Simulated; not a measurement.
## How many bands does the GW gap of In2O3 (R-3c) need?

Aim: see how the G0W0 gap of In2O3 (R-3c) on LDA moves with empty bands and screening cutoff, and what each rung costs.

Main program and level: unnamed code; G0W0 on LDA, plane waves, PAW.

**1. Set-up**

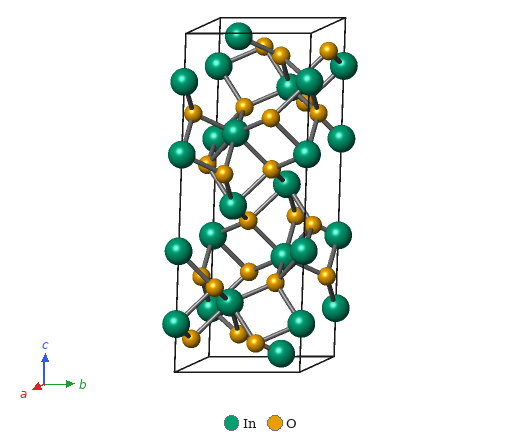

The cell as given, slightly off an axis (indium teal, oxygen orange). This picture shows the conventional cell, with its axes. Some periodic images of atoms are drawn too.

As a file:

```cif
data_structure
_symmetry_space_group_name_H-M 'R-3c:H'
_symmetry_Int_Tables_number 167
_cell_length_a 5.4870
_cell_length_b 5.4870
_cell_length_c 14.5100
_cell_angle_alpha 90.000
_cell_angle_beta 90.000
_cell_angle_gamma 120.000
_cell_volume 378.33
loop_
_atom_site_label
_atom_site_type_symbol
_atom_site_symmetry_multiplicity
_atom_site_Wyckoff_symbol
_atom_site_fract_x
_atom_site_fract_y
_atom_site_fract_z
_atom_site_occupancy
In1 In 12 c 0.33333 0.66667 0.02398 1
O1 O 18 e 0.29800 0.00000 0.25000 1
```

The cell and positions come from the Crystallography Open Database and are kept as given unless a step says otherwise. This is not the form that In2O3 usually takes at ambient conditions. The default PAW set here is soft_2. Its files were made with PBE.

**2. 113 empty bands, screening to 54 eV**

G0W0 replaces the xc potential by the self-energy, built once from these orbitals. Only a window of levels is corrected, while the sums run over the empty bands that the input names.

Contents of input.yaml:

```yaml
crystal:
  lattice:
    - [2.7435, 1.5839604635, 4.8366666667]
    - [-2.7435, 1.5839604635, 4.8366666667]
    - [0.0, -3.167920927, 4.8366666667]
  atoms:
    - { symbol: In, position: [0.35731, 0.35731, 0.35731] }
    - { symbol: In, position: [0.14269, 0.14269, 0.14269] }
    - { symbol: In, position: [0.64269, 0.64269, 0.64269] }
    - { symbol: In, position: [0.85731, 0.85731, 0.85731] }
    - { symbol: O, position: [0.548, 0.952, 0.25] }
    - { symbol: O, position: [0.25, 0.548, 0.952] }
    - { symbol: O, position: [0.952, 0.25, 0.548] }
    - { symbol: O, position: [0.452, 0.048, 0.75] }
    - { symbol: O, position: [0.75, 0.452, 0.048] }
    - { symbol: O, position: [0.048, 0.75, 0.452] }
kpoints:
  mp_grid: { grid: [4, 4, 4] }
hamiltonian:
  xc: lda
scf:
  occupations: { method: fixed }
gw:
  n_empty_bands: 113
  ecut_chi: 54
  qp_bands: [v3, c3]
  qp_kpoints: band_edges
  screening: { model: contour_deformation }
```

Command:

```console
dft run input.yaml --threads 3 --pin off --max-ram 64512MiB --backend cuda --events-out ev --progress --plain --runs-dir out --devices 1 --max-vram 24GiB  # rebuilt from the run's record
```

Numbers of over 12 decimals in the logs are rounded to 6 here.

The program printed:

```text
GPUs: using 1 of 1 available (devices: 1).
Engine: dft, x86_64-unknown-linux-gnu
Pseudopotentials: kind: paw
Pseudopotential: In, paw, valence charge 13, recommended cutoff 420 eV (normal), In.paw
Pseudopotential: O, paw, valence charge 6, recommended cutoff 420 eV (normal), O.paw
Functional definition: SPW92
  exchange = slater_x
  correlation = pw_c
device memory: the entry about to start is reckoned to put 2.8 GiB on a device that reports 64.9 GiB free (of which the cap on the GPU budget leaves the run 24.0 GiB)
GPU FFT provider: cuFFT
GPU libraries: cuBLAS 13.8.2, cuFFT 12.4.0, cuSOLVER 12.3.4
Crystal: 10 atoms, lattice volume = 126.109 Å³
Basis set: ecut = 420 eV, 2453 PW (Γ)
Bands: 54, of which v1, the nominal top of the filled ones, is band 44 counted from 1 (43 counted from 0)
Symmetry: 12 space group operations
Space group: R-3c (ITA 167), of the structure as read, at distance tolerance 5.0e-5 Å
k-points: 13 of 64
Non-local potential: In, projectors of the file, l = 0: 2, l = 1: 2, l = 2: 2, l = 3: 2
Non-local potential: O, projectors of the file, l = 0: 2, l = 1: 2, l = 2: 1
PAW form: soft (Blöchl's): semilocal exchange-correlation on the pseudo side does not see the compensation charge
PAW frozen core: In, regenerated for the run's functional, and the local potential with it (the file was generated under x = pbe(κ = 0.804, μ = 0.219515), c = pbe(β = 0.066725))
PAW frozen core: O, regenerated for the run's functional, and the local potential with it (the file was generated under x = pbe(κ = 0.804, μ = 0.219515), c = pbe(β = 0.066725))
PAW one-centre angular grid: In, 590 points (default); XC on 64 Gauss nodes
PAW one-centre angular grid: O, 110 points (default); XC on 64 Gauss nodes
Initial density: superposition of atomic densities (neutral atoms: chi_scale 0, normalization atom), corrected by the library's trained network
Initial wavefunctions: pseudopotential atomic-orbital guess
GPU buffer pool allocated for 64000 grid points (all kernels)
GPU transforms: local potential and band sums: pruned to the plane-wave sphere, on 40×40×40
Functional: x = slater, c = lda
SCF iter   1: F=—  HF=-25161.458859 eV  |F-HF|=—  |Δ(HF+E_count)|=         —  Δρ=1.99e-2  dr2=4.21e-1  ethr=1.77e-3  ⟨swp⟩=4.9  Hψ=2474  notcnv=0  defer=100
preconditioner: auto → Resta (q_TF=auto, 2.569 Å⁻¹)  ε∞=4.7  [insulator: Δε(μ)=0.997 eV  Ē_g=16.051 eV  n_scr=32 (ndim 8)  ℏωp=31.0 eV  f_vac=0.019  ε∞_Penn≈4.7]
SCF iter   2: F=—  HF=-25161.342449 eV  |F-HF|=—  |Δ(HF+E_count)|=   1.16e-1  Δρ=5.36e-3  dr2=1.57e-2  ethr=4.78e-4  ⟨swp⟩=2.2  Hψ=1102  notcnv=0  defer=101
SCF iter   3: F=—  HF=-25161.337007 eV  |F-HF|=—  |Δ(HF+E_count)|=   5.44e-3  Δρ=2.13e-3  dr2=3.66e-3  ethr=1.78e-5  ⟨swp⟩=2.0  Hψ=1155  notcnv=0  defer=104
SCF iter   4: F=—  HF=-25161.335790 eV  |F-HF|=—  |Δ(HF+E_count)|=   1.22e-3  Δρ=4.63e-4  dr2=1.81e-4  ethr=4.16e-6  ⟨swp⟩=3.0  Hψ=1187  notcnv=0  defer=104
SCF iter   5: F=—  HF=-25161.335769 eV  |F-HF|=—  |Δ(HF+E_count)|=   2.10e-5  Δρ=7.57e-5  dr2=6.99e-6  ethr=2.05e-7  ⟨swp⟩=1.0  Hψ=638  notcnv=0  defer=64
SCF iter   6: F=—  HF=-25161.335771 eV  |F-HF|=—  |Δ(HF+E_count)|=   1.31e-6  Δρ=1.34e-5  dr2=2.98e-7  ethr=7.95e-9  ⟨swp⟩=2.5  Hψ=1065  notcnv=0  defer=64
SCF iter   7: F=-25161.335771 eV  HF=-25161.335771 eV  |F-HF|=2.91e-10  |Δ(HF+E_count)|=   9.53e-9  Δρ=2.33e-6  dr2=7.72e-9  ethr=1.14e-10  ⟨swp⟩=9.2  Hψ=2435  notcnv=0
SCF 1 converged in 7 iterations: F = -25161.335771 eV  dr2 = 7.72e-9
  greatest PAW one-centre occupation: 0.991 electrons in one spin orbital (limit 2), on the In atom at site 2 (counted from 0), in its partial waves of l = 2
device memory: the entry about to start is reckoned to put 3.6 GiB (of the 3.6 GiB reckoned in all, the device holds 0.1 GiB already) on a device that reports 64.8 GiB free (of which the cap on the GPU budget leaves the run 24.0 GiB)
NSCF: frozen V_eff on 13 k-points
the band table was solved once the SCF had ended and its energy, with any forces and stress, was formed, with the checks that follow a solve (2607 applications of the Hamiltonian). They found nothing against the state; the energy, forces and stress were not computed again (output.eigenvalues in the input reference)
device memory: the entry about to start is reckoned to put 4.0 GiB on a device that reports 64.8 GiB free (of which the cap on the GPU budget leaves the run 24.0 GiB)
NSCF: frozen V_eff on 13 k-points
G₀W₀ screening: q 1/13
[... further progress lines ...]
device memory: the entry about to start is reckoned to put 0.8 GiB on a device that reports 73.6 GiB free (of which the cap on the GPU budget leaves the run 24.0 GiB)
NSCF: frozen V_eff on 1 k-points
device memory: the entry about to start is reckoned to put 0.8 GiB on a device that reports 73.6 GiB free (of which the cap on the GPU budget leaves the run 24.0 GiB)
NSCF: frozen V_eff on 1 k-points
device memory: the entry about to start is reckoned to put 0.8 GiB on a device that reports 73.6 GiB free (of which the cap on the GPU budget leaves the run 24.0 GiB)
NSCF: frozen V_eff on 1 k-points
SCF converged after 7 iterations
Free energy (F): -25161.335771 eV
Harris-Foulkes:  -25161.335771 eV  (|F-HF|=2.91e-10)
Internal energy: -25161.335771 eV  (E = F + TS)
E sigma→0 (E₀):  -25161.335771 eV
Fermi energy:    8.582943 eV
--- Per-component energies (eV) ---
  E_band       = 10.471173
  E_kinetic    = 2029.148682
  E_local      = -5865.990734  (includes V_loc(G=0)·N_el)
  E_nonlocal   = 1796.950456
  E_hartree    = 2238.408411
  E_xc         = -1282.291976
  E_vxc        = -956.594413  (∫ρ·V_xc dr)
  E_paw        = -16968.185707  (= ΣΔE_a)
  E_vpaw       = -1469.873665  (= ΣTr[D̂ρ^β])
  E_aug_tail   = 0.014791  (compensation charges beyond the density's cutoff)
  E_ewald      = -7111.109369
  E_core_change = 1.719675  (= ΣΔE_core)
  E_smearing   = -0.000000  (= −TS)
  E_closure    = -0.000000  (closes the sum)
  Σ components = -25161.335771   (vs F -25161.335771, Δ=0.00e0)
--- Band table (eV; the first three rows and the last of 13) ---
  k-point 0: bands = [... 40 lower, 8.3119, 8.3119, 8.5433, 8.5433, 9.7670, 13.9976, 14.6637, 15.7476, ... 6 higher]
  k-point 1: bands = [... 40 lower, 8.1759, 8.1848, 8.4155, 8.5829, 11.3606, 14.4073, 14.5204, 15.1499, ... 6 higher]
  k-point 2: bands = [... 40 lower, 7.8119, 7.8119, 8.5250, 8.5250, 13.4488, 13.4488, 14.3145, 14.3145, ... 6 higher]
  k-point 12: bands = [... 40 lower, 8.3946, 8.3946, 8.3946, 8.3946, 12.8990, 12.8990, 15.5984, 15.5984, ... 6 higher]
--- G₀W₀: contour deformation, 6 samples at zero and on the imaginary axis and 3 off it, 64 q-points, 113 empty bands' worth ---
  eigenvalues of the whole cell's RPA ε∞ on this k-mesh (on a slab, of 1 + 4πα/V) = 5.2904, 5.4302, 5.4302; static W/v taken at q = 0 is 0.185699
  bands read: the sum over 157 bands ends inside a degenerate multiplet in 4 slots, whose members it reads at an even weight; the widest, k=12: bands 155 to 158 (counted from 1) at 3/4 each
  gw.qp_kpoints: band_edges: 13 of 13 stored k-points solved, in 1 pass; an edge of the gap read off the rows below is read off those points alone
  `?` marks the rows in doubt; gw_qp.tsv's column doubts and the gw_qp event give each row's grounds
    ik  band        ε_KS         Σx   Σc(E_QP)       V_xc       Z   E_QP_lin       E_QP  E_QP is
     0    42      8.3119   -26.5037     4.9350   -21.4888  0.7424     8.2318     8.2320  root
     0    43      8.5433   -27.5356     4.7502   -22.7339  0.7507     8.4918     8.4919  root
     0    44      8.5433   -27.5356     4.7502   -22.7339  0.7507     8.4918     8.4919  root
     0    45      9.7670   -12.6718    -3.0875   -16.7627  0.8212    10.7949    10.7705  root
     0    46     13.9976    -9.3757    -4.0828   -14.8914  0.8090    15.4590    15.4304  root
     0    47     14.6637   -13.1481    -4.0697   -19.1819  0.7912    16.6887    16.6278  root
     1    42      8.1848   -26.8650     4.7306   -22.0560  0.7479     8.1062     8.1064  root
     1    43      8.4155   -26.6406     5.0176   -21.5208  0.7414     8.3131     8.3134  root
     1    44      8.5829   -26.8463     4.9968   -21.7580  0.7429     8.4914     8.4916  root
     1    45     11.3606   -14.5901    -2.6859   -18.4499  0.8000    12.5959    12.5345  root ?
     1    46     14.4073   -12.6673    -4.0126   -18.5312  0.7961    16.3075    16.2586  root
     1    47     14.5204   -11.5653    -4.0777   -17.3058  0.7918    16.2282    16.1832  root
     2    42      7.8119   -26.2554     4.8301   -21.3330  0.7417     7.7195     7.7197  root
     2    43      8.5250   -26.8576     4.9810   -21.7827  0.7432     8.4309     8.4311  root
     2    44      8.5250   -26.8576     4.9810   -21.7827  0.7432     8.4309     8.4311  root
     2    45     13.4488   -13.9135    -3.4897   -18.9532  0.7863    15.0280    14.9987  root
     2    46     13.4488   -13.9135    -3.4897   -18.9532  0.7863    15.0280    14.9987  root
     2    47     14.3145   -11.8025    -4.0421   -17.5520  0.7990    16.0636    16.0218  root
     3    42      8.2845   -26.9422     4.8596   -21.9922  0.7458     8.1940     8.1943  root
     3    43      8.3355   -26.4388     5.0455   -21.2631  0.7401     8.2049     8.2053  root
     3    44      8.5214   -27.2903     4.8061   -22.4413  0.7484     8.4785     8.4786  root
     3    45     11.6745   -14.7220    -2.7526   -18.6759  0.7974    12.9564    12.8758  root ?
     3    46     14.4816   -12.7866    -4.0395   -18.6830  0.7942    16.3893    16.3385  root
     3    47     14.5422   -11.5774    -4.0679   -17.2922  0.7908    16.2344    16.1890  root
     4    42      8.3235   -26.7376     4.9064   -21.7311  0.7441     8.2232     8.2234  root
     4    43      8.3539   -26.8749     4.9298   -21.8484  0.7439     8.2570     8.2573  root
[...]
11    46     14.0468   -13.6227    -3.7883   -19.0890  0.7858    15.7652    15.7247  root
    11    47     14.4175   -12.9056    -3.9290   -18.4882  0.7839    16.1169    16.0711  root
    12    42      8.3946   -26.8800     4.8894   -21.9071  0.7447     8.3109     8.3111  root
    12    43      8.3946   -26.8800     4.8894   -21.9071  0.7447     8.3109     8.3111  root
    12    44      8.3946   -26.8800     4.8894   -21.9071  0.7447     8.3109     8.3111  root
    12    45     12.8990   -13.4434    -3.3302   -18.1731  0.7934    14.3338    14.2985  root
    12    46     12.8990   -13.4434    -3.3302   -18.1731  0.7934    14.3338    14.2985  root
    12    47     15.5984   -13.3819    -4.4769   -19.8692  0.7742    17.6925    17.6088  root
```

Wall time 25 s (1 × NVIDIA H100 80GB HBM3 (shared by 3 runs) with 3 threads of AMD EPYC 7R13 (Zen 3), shared host); peak memory 1.2 GiB.

Numbers from this step:

```yaml
bands_summed: 157
rpa_eps_infinity_on_this_mesh_eigenvalues: 5.290, 5.430, 5.430
plane_waves_in_the_screening_matrix: 119
q_points_in_the_mesh: 64
g0w0_gap_on_the_mesh: 2.279 eV
k_of_the_valence_top: 0, 0, 0
k_of_the_conduction_bottom: 0, 0, 0
starting_gap_on_the_mesh: 1.184 eV
z_at_the_valence_top: 0.7507
z_at_the_conduction_bottom: 0.8212
least_direct_g0w0_gap_on_the_computed_points: 2.279 eV
```

The gap on the mesh goes from 1.18 eV to 2.28 eV, a correction of +1.09 eV, though a band edge has moved to another state.

**3. 321 empty bands, screening to 108 eV**

Another rung: the empty bands reach about as high as the screening cutoff, so the two stay in balance.

Changes to input.yaml since step 2:

```diff
@@ -23,4 +23,4 @@
 gw:
-  n_empty_bands: 113
-  ecut_chi: 54
+  n_empty_bands: 321
+  ecut_chi: 108
   qp_bands: [v3, c3]
```

The program printed:

```text
GPUs: using 1 of 1 available (devices: 1).
[...]
GPU FFT provider: cuFFT
GPU libraries: cuBLAS 13.8.2, cuFFT 12.4.0, cuSOLVER 12.3.4
Crystal: 10 atoms, lattice volume = 126.109 Å³
Basis set: ecut = 420 eV, 2453 PW (Γ)
Bands: 54, of which v1, the nominal top of the filled ones, is band 44 counted from 1 (43 counted from 0)
Symmetry: 12 space group operations
[...]
k-points: 13 of 64
[...]
GPU buffer pool allocated for 64000 grid points (all kernels)
[...]
SCF iter   1: F=—  HF=-25161.458859 eV  |F-HF|=—  |Δ(HF+E_count)|=         —  Δρ=1.99e-2  dr2=4.21e-1  ethr=1.77e-3  ⟨swp⟩=4.9  Hψ=2474  notcnv=0  defer=100
[...]
SCF iter   7: F=-25161.335771 eV  HF=-25161.335771 eV  |F-HF|=2.91e-10  |Δ(HF+E_count)|=   9.53e-9  Δρ=2.33e-6  dr2=7.72e-9  ethr=1.14e-10  ⟨swp⟩=9.2  Hψ=2435  notcnv=0
SCF 1 converged in 7 iterations: F = -25161.335771 eV  dr2 = 7.72e-9
[...]
NSCF: frozen V_eff on 13 k-points
[...]
G₀W₀ screening: q 1/13
[... further progress lines ...]
[...]
SCF converged after 7 iterations
Free energy (F): -25161.335771 eV
[...]
Internal energy: -25161.335771 eV  (E = F + TS)
E sigma→0 (E₀):  -25161.335771 eV
Fermi energy:    8.582943 eV
[...]
--- Band table (eV; the first three rows and the last of 13) ---
  k-point 0: bands = [... 40 lower, 8.3119, 8.3119, 8.5433, 8.5433, 9.7670, 13.9976, 14.6637, 15.7476, ... 6 higher]
  k-point 1: bands = [... 40 lower, 8.1759, 8.1848, 8.4155, 8.5829, 11.3606, 14.4073, 14.5204, 15.1499, ... 6 higher]
  k-point 2: bands = [... 40 lower, 7.8119, 7.8119, 8.5250, 8.5250, 13.4488, 13.4488, 14.3145, 14.3145, ... 6 higher]
  k-point 12: bands = [... 40 lower, 8.3946, 8.3946, 8.3946, 8.3946, 12.8990, 12.8990, 15.5984, 15.5984, ... 6 higher]
[...]
0    42      8.3119   -26.5037     4.6644   -21.4888  0.7362     7.9584     7.9613  root
     0    43      8.5433   -27.5356     4.4656   -22.7339  0.7437     8.2048     8.2072  root
     0    44      8.5433   -27.5356     4.4656   -22.7339  0.7437     8.2048     8.2072  root
     0    45      9.7670   -12.6718    -3.2701   -16.7627  0.8144    10.5994    10.5878  root
     0    46     13.9976    -9.3757    -4.4268   -14.8914  0.8060    15.1228    15.0865  root
     0    47     14.6637   -13.1481    -4.5648   -19.1819  0.7859    16.1848    16.1328  root
     1    42      8.1848   -26.8650     4.4536   -22.0560  0.7415     7.8264     7.8293  root
     1    43      8.4155   -26.6406     4.7570   -21.5208  0.7350     8.0497     8.0528  root
[...]
3    47     14.5422   -11.5774    -4.4540   -17.2922  0.7862    15.8492    15.8030  root ?
[...]
6    45     13.6761   -13.9710    -4.0647   -19.2461  0.7828    14.9571    14.8864  root ?
[...]
12    44      8.3946   -26.8800     4.6197   -21.9071  0.7380     8.0386     8.0414  root
    12    45     12.8990   -13.4434    -3.6379   -18.1731  0.7877    14.0300    13.9908  root
    12    46     12.8990   -13.4434    -3.6379   -18.1731  0.7877    14.0300    13.9908  root
    12    47     15.5984   -13.3819    -4.9587   -19.8692  0.7684    17.1945    17.1269  root
```

Run time: 22 s. Hardware: 1 × NVIDIA H100 80GB HBM3 (shared by 3 runs) with 3 threads; peak memory 1.6 GiB.

Numbers from this step:

- bands summed: 365
- RPA ε∞ on this mesh (eigenvalues): 5.216, 5.361, 5.361
- plane waves in the screening matrix: 327
- q-points in the mesh: 64
- G0W0 gap on the mesh: 2.356 eV
- k of the valence top: 0, 0, 0.25
- k of the conduction bottom: 0, 0, 0
- starting gap on the mesh: 1.184 eV
- Z at the valence top: 0.7362
- Z at the conduction bottom: 0.8144
- least direct G0W0 gap on the computed points: 2.381 eV

Against the run with 4×4×4 mesh, 113 empty bands, screening to 54 eV, the gap moves by +0.08 eV.

**4. 691 empty bands, screening to 180 eV**

Changes to input.yaml since step 3:

```diff
@@ -23,4 +23,4 @@
 gw:
-  n_empty_bands: 321
-  ecut_chi: 108
+  n_empty_bands: 691
+  ecut_chi: 180.0
   qp_bands: [v3, c3]
```

The program printed:

```text
GPUs: using 1 of 1 available (devices: 1).
[...]
GPU FFT provider: cuFFT
GPU libraries: cuBLAS 13.8.2, cuFFT 12.4.0, cuSOLVER 12.3.4
Crystal: 10 atoms, lattice volume = 126.109 Å³
Basis set: ecut = 420 eV, 2453 PW (Γ)
Bands: 54, of which v1, the nominal top of the filled ones, is band 44 counted from 1 (43 counted from 0)
Symmetry: 12 space group operations
[...]
k-points: 13 of 64
[...]
12    43      8.3946   -26.8800     4.3611   -21.9071  0.7342     7.7736     7.7829  root
    12    44      8.3946   -26.8800     4.3611   -21.9071  0.7342     7.7736     7.7829  root
    12    45     12.8990   -13.4434    -3.8344   -18.1731  0.7851    13.8151    13.7944  root
    12    46     12.8990   -13.4434    -3.8344   -18.1731  0.7851    13.8151    13.7944  root
    12    47     15.5984   -13.3819    -5.2398   -19.8692  0.7664    16.8992    16.8459  root ?
[key lines of the parts left out:]
SCF converged after 7 iterations
Free energy (F): -25161.335771 eV
Fermi energy:    8.582943 eV
```

Run time: 37 s. Hardware: 1 × NVIDIA H100 80GB HBM3 (shared by 3 runs) with 3 threads; peak memory 2.9 GiB.

This step gave:

```yaml
bands_summed: 735
rpa_eps_infinity_on_this_mesh_eigenvalues: 5.183, 5.319, 5.319
plane_waves_in_the_screening_matrix: 683
g0w0_gap_on_the_mesh: 2.456 eV
k_of_the_valence_top: 0, 0, 0.25
k_of_the_conduction_bottom: 0, 0, 0
starting_gap_on_the_mesh: 1.184 eV
least_direct_g0w0_gap_on_the_computed_points: 2.498 eV
```

Against the run with 4×4×4 mesh, 321 empty bands, screening to 108 eV, the gap moves by +0.10 eV.

(Part 1 of 2 ends here.)

[Paths, hosts, dates, memory and timing lines, banners, echoed tables and standing remarks are left out of the program output.]

[Logs are printed without paths, hosts, clocks, repeated set-up lines and the standing remarks that a program may print on its own settings, such as how far it seeks lower states.]

[Runs of the session that timed out or met a known fault of the program may be left out.]

[Cells called generated may have been cut or substituted from an entry of the Crystallography Open Database or the Materials Project.]

[Hosts, paths, dates, database ids (printed as entryN), source tags and the programs' standing remarks are cut or masked in the printed files.]
